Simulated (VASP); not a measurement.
# Electronic density of states of PdSb₂

PdSb₂, cubic, space group Pa3̄ (No. 205); a = 6.462 Å. A PBEsol calculation by VASP (6 × 6 × 6 k-points). The cell was relaxed with PBEsol. Zero is the Fermi level.

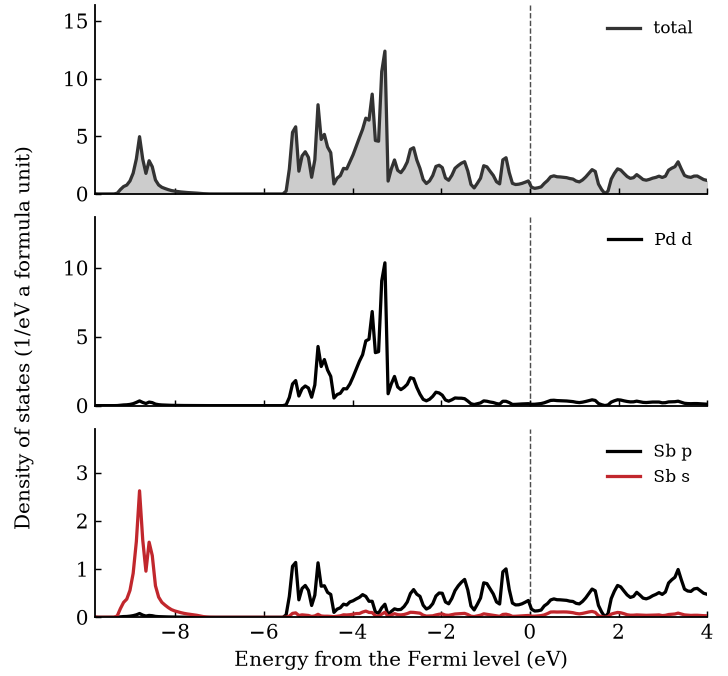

The density of states at the Fermi level is 0.81 per eV and formula unit. From about −5.5 eV up to zero the filled states follow one another without a break and hold 16 electrons a formula unit; taken together they are mainly Pd d (about 50 %). Of the uppermost eV alone Pd d makes up only about 10 %. The next group, from −9.3 to −7.4 eV, holds 2 electrons: mostly Sb s (about 55 %). The run's other 2 electrons a formula unit lie deeper. The curves by orbital and the shares of the total count only what lies inside spheres round the atoms; the rest lies between them. Spin–orbit coupling is left out; with Sb in the crystal it would split and shift some of these bands.

Measured cost: 47 s on 8 MPI ranks of Intel Xeon Platinum 8259CL at 2.50GHz (Skylake/Cascade Lake), shared host (VASP, SCF and DOS, PBEsol, Sb2Pd, 12 atoms, k-mesh 6×6×6, cutoff 400 eV).
